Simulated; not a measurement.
# SiAsH3 (quintet): correlated methods under varied settings

Aim: run SiAsH3 (quintet) at one geometry under a spread of methods and options, and see what each costs and gives.

Computed with an electronic-structure code, Gaussian basis. Level: the settings change from run to run.

23 further runs of the same task are left out: 2 for a known fault of the program, 13 that didn't finish, 8 set aside as unsound or not needed.

## 1. The geometry

The geometry is a PBE0/def2-TZVP stationary point (not a proven minimum) of the parent state, kept for this charge and spin. No spin-orbit coupling is included. The filled d shell of As may be among the frozen orbitals whatever the setting's name suggests; the logs give the count.

5 atoms, charge 0, spin multiplicity 5.

Atoms are counted from 1 here; the program's logs count them from 0.

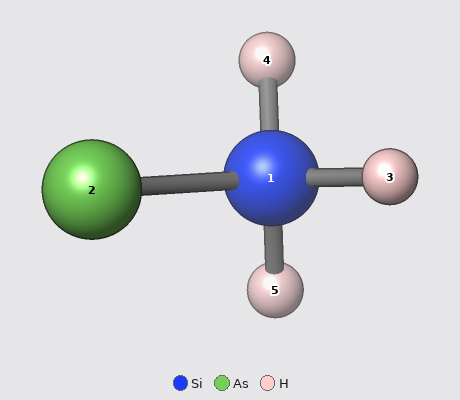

The structure; silicon blue, arsenic green, hydrogen pink; atoms are numbered from 1 in the order of the file.

## 2. CASCI(6,7)/STO-3G

in.yaml reads:

```yaml
crystal:
  periodic: [false, false, false]
  atoms:
    - {symbol: Si, position_ang: [-1.650542, -0.011519, 0.004128]}
    - {symbol: As, position_ang: [0.706158, 0.004928, -0.001766]}
    - {symbol: H, position_ang: [-2.175948, 1.381149, 0.007507]}
    - {symbol: H, position_ang: [-2.158302, -0.715039, 1.213602]}
    - {symbol: H, position_ang: [-2.164376, -0.711463, -1.204855]}
basis:
  gaussian: {orbitals: STO-3G}
magnetization: {spin_polarized: false, initial_magnetization: 4}
correlation: {active_space: {window: {electrons: 6, orbitals: 7}, fixed_orbitals: true, states: [{multiplicity: 5, weights: [0.5, 1, 0.5]}, {multiplicity: 7, weights: [1]}], root: 2}}
```

Command:

```bash
$ dft run in.yaml --threads 1 --pin off --events-out ev --progress --plain --max-ram 2393MiB
```

Output:

```text
Functional definition: HF
  name "HF"
  cite "Fock, Z. Phys. 61, 126 (1930) doi:10.1007/BF01340294"
  parent pbe
  exchange = exact_x
  correlation = 0
423 factors; integrals over basis functions are off by at most 4.0e-8 eV
mean field evaluation 1: about -67928.6664 eV, gradient 6.9e0 eV
mean field evaluation 2: about -67928.6972 eV, gradient 6.9e0 eV
mean field evaluation 4: about -67929.6543 eV, gradient 4.1e-1 eV
mean field evaluation 8: about -67929.6567 eV, gradient 1.7e-6 eV
mean field -67929.65673572 eV, -2496.3688406627 hartree, gradient 2.2e-6 eV, S^2 6.000000; 0 other end points of the search recorded, 0 dependent functions left out
reference -67929.65673572 eV, -2496.3688406627 hartree; 27, 23 occupied and 3, 7 virtual orbitals, 423 factors
state -67929.99172185 eV, -2496.3811511760 hartree
state -67923.92181293 eV, -2496.1580861374 hartree
state -67923.58686208 eV, -2496.1457769207 hartree
state -67916.50857015 eV, -2495.8856544901 hartree
WARN: the results are in doubt because the space or a class takes a part of the degenerate orbitals at -10.4248 eV
Total energy: -67923.58686208 eV, -2496.1457769207 hartree
In doubt: the space or a class takes a part of the degenerate orbitals at -10.4248 eV
```

Wall time 0.21 s (1 thread of Arm Neoverse V2, shared host).

From the report: 96 determinants; active occupations (of the averaged states) 1.40, 1.24, 1.00, 1.00, 0.82, 0.53, 0.02. Mind the lines of doubt at the end of the log.

## 3. CCSD(T)/cc-pVDZ

in.yaml reads:

```yaml
crystal:
  periodic: [false, false, false]
  atoms:
    - {symbol: Si, position_ang: [-1.650542, -0.011519, 0.004128]}
    - {symbol: As, position_ang: [0.706158, 0.004928, -0.001766]}
    - {symbol: H, position_ang: [-2.175948, 1.381149, 0.007507]}
    - {symbol: H, position_ang: [-2.158302, -0.715039, 1.213602]}
    - {symbol: H, position_ang: [-2.164376, -0.711463, -1.204855]}
basis:
  gaussian: {orbitals: cc-pVDZ}
magnetization: {spin_polarized: true, initial_magnetization: 4}
hamiltonian: {xc: {name: PBE}}
correlation: {method: ccsd_t, electrons: outside_noble_gas}
```

Same command.

Output, cut to the lines that bear on the results:

```text
Functional definition: PBE
  name "PBE"
  cite "Perdew, Burke & Ernzerhof, Phys. Rev. Lett. 77, 3865 (1996) doi:10.1103/PhysRevLett.77.3865"
  parent pbe
[...]
640 factors; integrals over basis functions are off by at most 1.0e-3 eV
[...]
mean field -68746.69411521 eV, -2526.3944105509 hartree, gradient 5.6e-6 eV, S^2 6.001756; 0 other end points of the search recorded, 0 dependent functions left out
19 core orbitals not correlated: weight in the atoms' cores, before any rotation towards them, 1.000 or more for the frozen orbitals, at most 0.000 for the correlated occupied ones
reference -68698.13174831 eV, -2524.6097764842 hartree; 8, 4 occupied and 33, 37 virtual orbitals, 640 factors
second order -4.85395131 eV of doubles, -0.31763875 eV of singles
cycle   1  -5.82855374 eV  change   -6.6e-1 eV  update   6.5e-2
[...]
cycle  11  -6.08292363 eV  change    3.4e-7 eV  update   8.8e-6
perturbative correction -0.15338143 eV, -0.0056366637 hartree
Total energy: -68704.36805338 eV, -2524.8389564683 hartree
```

It took 3.5 s on 1 thread of Arm Neoverse V2, shared host.

From the report: ⟨S²⟩ of the determinant 6.002 (pure quintet: 6.00); correlation -6.2363 eV; T1 0.029; largest double amplitude 0.04. The orbitals are Kohn-Sham ones, so correlation energy and T1 don't compare with those on Hartree-Fock orbitals.

## 4. NEVPT2(10,7)/cc-pVDZ

Edit in.yaml of step 3 so:

```diff
@@ -9,5 +9,6 @@
 basis:
-  gaussian: {orbitals: cc-pVDZ}
-magnetization: {spin_polarized: true, initial_magnetization: 4}
-hamiltonian: {xc: {name: PBE}}
-correlation: {method: ccsd_t, electrons: outside_noble_gas}
+  gaussian: {orbitals: cc-pVDZ, fitting: {mean_field: def2-universal-jkfit}}
+magnetization: {spin_polarized: false, initial_magnetization: 4}
+correlation: {method: sc_nevpt2, electrons: outside_noble_gas, active_space: {window: {electrons: 10, orbitals: 7}, states: [{multiplicity: 5, weights: [0.5, 1]}]}}
+accuracy: high
+scf: {lower_state_search: off}
```

Same command.

Output, cut to the lines that bear on the results:

```text
Functional definition: HF
  name "HF"
  cite "Fock, Z. Phys. 61, 126 (1930) doi:10.1007/BF01340294"
  parent pbe
[...]
448 factors; integrals over basis functions are off by at most 3.5e-1 eV
[...]
mean field -68698.84151197 eV, -2524.6358598177 hartree, gradient 2.9e-8 eV, S^2 6.000000; 0 other end points of the search recorded, 0 dependent functions left out
reference -68698.84151197 eV, -2524.6358598177 hartree; 27, 23 occupied and 33, 37 virtual orbitals, 448 factors
state -68698.14214551 eV, -2524.6101585741 hartree
state -68694.88998035 eV, -2524.4906437092 hartree
state -68698.14214551 eV, -2524.6101585741 hartree; corrected -68703.00992189 eV, -2524.7890460567 hartree
state -68694.88998035 eV, -2524.4906437092 hartree; corrected -68699.72634251 eV, -2524.6683767402 hartree
Total energy: -68700.82086897 eV, -2524.7085998457 hartree
Checks for a lower state left out: stability, starts, cluster_reference, orbital_swaps, neighbouring_geometries, increment
```

Run time: 2.6 s. Hardware: 1 thread of Arm Neoverse V2, shared host.

From the report: 20 determinants; active occupations (of the averaged states) 2.00, 2.00, 1.67, 1.33, 1.00, 1.00, 1.00.

## 5. CCSD on UHF/6-31G*

in.yaml reads:

```yaml
crystal:
  periodic: [false, false, false]
  atoms:
    - {symbol: Si, position_ang: [-1.650542, -0.011519, 0.004128]}
    - {symbol: As, position_ang: [0.706158, 0.004928, -0.001766]}
    - {symbol: H, position_ang: [-2.175948, 1.381149, 0.007507]}
    - {symbol: H, position_ang: [-2.158302, -0.715039, 1.213602]}
    - {symbol: H, position_ang: [-2.164376, -0.711463, -1.204855]}
basis:
  gaussian: {orbitals: "6-31G*"}
magnetization: {spin_polarized: true, initial_magnetization: 4}
correlation: {method: ccsd, electrons: outside_noble_gas, diis_vectors: 1}
output: {forces: true}
```

Same command.

Output, cut to the lines that bear on the results:

```text
Functional definition: HF
  name "HF"
  cite "Fock, Z. Phys. 61, 126 (1930) doi:10.1007/BF01340294"
  parent pbe
[...]
592 factors; integrals over basis functions are off by at most 1.0e-3 eV
[...]
mean field -68691.39839075 eV, -2524.3623301578 hartree, gradient 1.3e-6 eV, S^2 6.005853; 2 other end points of the search recorded, 0 dependent functions left out
determinant -68691.39839075 eV, -2524.3623301578 hartree, with singles and doubles -68696.16807085 eV, -2524.5376126688 hartree
determinant -68689.22648837 eV, -2524.2825142178 hartree, with singles and doubles -68693.94120179 eV, -2524.4557767401 hartree
determinant -68689.22499189 eV, -2524.2824592230 hartree, with singles and doubles -68693.93424235 eV, -2524.4555209854 hartree
19 core orbitals not correlated: weight in the atoms' cores, before any rotation towards them, 1.000 or more for the frozen orbitals, at most 0.000 for the correlated occupied ones
reference -68691.39839075 eV, -2524.3623301578 hartree; 8, 4 occupied and 33, 37 virtual orbitals, 592 factors
second order -3.77160023 eV of doubles, -0.00000000 eV of singles
cycle   1  -4.76981551 eV  change   -1.4e-4 eV  update   8.8e-4
[...]
cycle  11  -4.76986662 eV  change   -9.0e-7 eV  update   9.8e-7
[...]
Total energy: -68696.16825737 eV, -2524.5376195230 hartree
Atom 0 at    -1.650542    -0.011519     0.004128 Å, force    -6.699641    -0.046756     0.016757 eV/Å
Atom 1 at     0.706158     0.004928    -0.001766 Å, force     6.436544     0.044919    -0.016098 eV/Å
Atom 2 at    -2.175948     1.381149     0.007507 Å, force     0.086153     0.222263     0.000112 eV/Å
Atom 3 at    -2.158302    -0.715039     1.213602 Å, force     0.088954    -0.110497     0.191571 eV/Å
Atom 4 at    -2.164376    -0.711463    -1.204855 Å, force     0.087990    -0.109929    -0.192342 eV/Å
Dipole moment:     0.252744     0.001764    -0.000632 e Å
```

Wall time 6.5 s (1 thread of Arm Neoverse V2, shared host).

From the report: ⟨S²⟩ of the determinant 6.006 (pure quintet: 6.00); correlation -4.7699 eV; T1 0.023; largest double amplitude 0.03.

## 6. BCCD on ROHF/6-31G

Edit in.yaml of step 5 so:

```diff
@@ -9,5 +9,5 @@
 basis:
-  gaussian: {orbitals: "6-31G*"}
-magnetization: {spin_polarized: true, initial_magnetization: 4}
-correlation: {method: ccsd, electrons: outside_noble_gas, diis_vectors: 1}
-output: {forces: true}
+  gaussian: {orbitals: 6-31G}
+magnetization: {spin_polarized: false, initial_magnetization: 4}
+correlation: {method: bccd, electrons: outside_noble_gas}
+scf: {omitted_lower_state_checks: [cluster_reference]}
```

Launched as before.

Output, cut to the lines that bear on the results:

```text
Functional definition: HF
  name "HF"
  cite "Fock, Z. Phys. 61, 126 (1930) doi:10.1007/BF01340294"
  parent pbe
[...]
486 factors; integrals over basis functions are off by at most 3.5e-4 eV
[...]
a density is far from that of the atoms, so the factors are made again for it
520 factors; integrals over basis functions are off by at most 8.7e-5 eV
[...]
mean field -68688.85120307 eV, -2524.2687227372 hartree, gradient 8.7e-6 eV, S^2 6.000000; 1 other end points of the search recorded, 0 dependent functions left out
19 core orbitals not correlated: weight in the atoms' cores, before any rotation towards them, 1.000 or more for the frozen orbitals, at most 0.000 for the correlated occupied ones
reference -68688.85120307 eV, -2524.2687227372 hartree; 8, 4 occupied and 21, 25 virtual orbitals, 520 factors
second order -2.03187658 eV of doubles, -0.02577588 eV of singles
cycle   1  -2.54233931 eV  change   -4.8e-1 eV  update   6.1e-2
[...]
cycle  11  -2.77518213 eV  change   -3.9e-6 eV  update   4.3e-6
Total energy: -68691.62638520 eV, -2524.3707087994 hartree
Checks for a lower state left out: cluster_reference
```

It took 1.6 s on 1 thread of Arm Neoverse V2, shared host.

From the report: correlation -2.7752 eV; largest double amplitude 0.04.

## 7. CCSD on UHF/cc-pVDZ

Edit in.yaml of step 6 so:

```diff
@@ -9,5 +9,4 @@
 basis:
-  gaussian: {orbitals: 6-31G}
-magnetization: {spin_polarized: false, initial_magnetization: 4}
-correlation: {method: bccd, electrons: outside_noble_gas}
-scf: {omitted_lower_state_checks: [cluster_reference]}
+  gaussian: {orbitals: cc-pVDZ}
+magnetization: {spin_polarized: true, initial_magnetization: 4}
+correlation: {method: ccsd, electrons: outside_noble_gas}
```

The command is unchanged.

Output, cut to the lines that bear on the results:

```text
Functional definition: HF
  name "HF"
  cite "Fock, Z. Phys. 61, 126 (1930) doi:10.1007/BF01340294"
  parent pbe
[...]
640 factors; integrals over basis functions are off by at most 1.0e-3 eV
[...]
mean field -68698.91464213 eV, -2524.6385473014 hartree, gradient 1.5e-6 eV, S^2 6.005466; 3 other end points of the search recorded, 0 dependent functions left out
determinant -68698.91464213 eV, -2524.6385473014 hartree, with singles and doubles -68704.51912746 eV, -2524.8445083386 hartree
determinant -68697.09052287 eV, -2524.5715121549 hartree, with singles and doubles -68702.68155519 eV, -2524.7769788032 hartree
determinant -68697.08597524 eV, -2524.5713450329 hartree, with singles and doubles -68702.67587123 eV, -2524.7767699214 hartree
determinant -68696.09745644 eV, -2524.5350176368 hartree, with singles and doubles -68701.91378492 eV, -2524.7487637662 hartree
19 core orbitals not correlated: weight in the atoms' cores, before any rotation towards them, 1.000 or more for the frozen orbitals, at most 0.000 for the correlated occupied ones
reference -68698.91464213 eV, -2524.6385473014 hartree; 8, 4 occupied and 33, 37 virtual orbitals, 640 factors
second order -4.52021130 eV of doubles, -0.00000000 eV of singles
cycle   1  -5.60471198 eV  change   -2.3e-4 eV  update   1.1e-3
[...]
cycle   7  -5.60492708 eV  change   -5.6e-7 eV  update   5.0e-6
Total energy: -68704.51956921 eV, -2524.8445245723 hartree
```

It took 4.6 s on 1 thread of Arm Neoverse V2, shared host.

From the report: ⟨S²⟩ of the determinant 6.005 (pure quintet: 6.00); correlation -5.6049 eV; T1 0.019; largest double amplitude 0.04.

## 8. All runs side by side

Where basis and cores are those of an earlier UCCSDT(Q)/cc-pVDZ run (-68704.6906 eV), and the state is the same kind, the miss against it is given. † marks a result that the program doubts.

| level | correlated | functions | energy (eV) | from UCCSDT(Q) (meV) | time |
| --- | --- | --- | --- | --- | --- |
| CASCI(6,7)/STO-3G (excited root 2 of an average) † |  | 30 | -67923.5869 |  | 0.21 s |
| CCSD(T)/cc-pVDZ (on PBE orbitals) | outside noble gas | 60 | -68704.3681 | 322.5 | 3.5 s |
| NEVPT2(10,7)/cc-pVDZ (mean of several states) | outside noble gas | 60 | -68700.8209 |  | 2.6 s |
| CCSD on UHF/6-31G* | outside noble gas | 60 | -68696.1683 |  | 6.5 s |
| BCCD on ROHF/6-31G | outside noble gas | 48 | -68691.6264 |  | 1.6 s |
| CCSD on UHF/cc-pVDZ | outside noble gas | 60 | -68704.5196 | 171.0 | 4.6 s |

## 9. Outcome

| quantity | value |
| --- | --- |
| runs | 6 |
| quickest | CASCI(6,7)/STO-3G (excited root 2 of an average) †, 0.21 s |
| slowest | CCSD on UHF/6-31G*, 6.5 s |

**Reading.** Total energies in different bases, with other cores or another treatment of relativity can't be set against each other. CCSD on UHF/6-31G* took 31 times as long as CASCI(6,7)/STO-3G (excited root 2 of an average) †; the jobs differ in more than the method. Among the correlated runs with a miss given, it spans +171 to +323 meV. Cores frozen from Kohn-Sham orbitals shift the total energy.
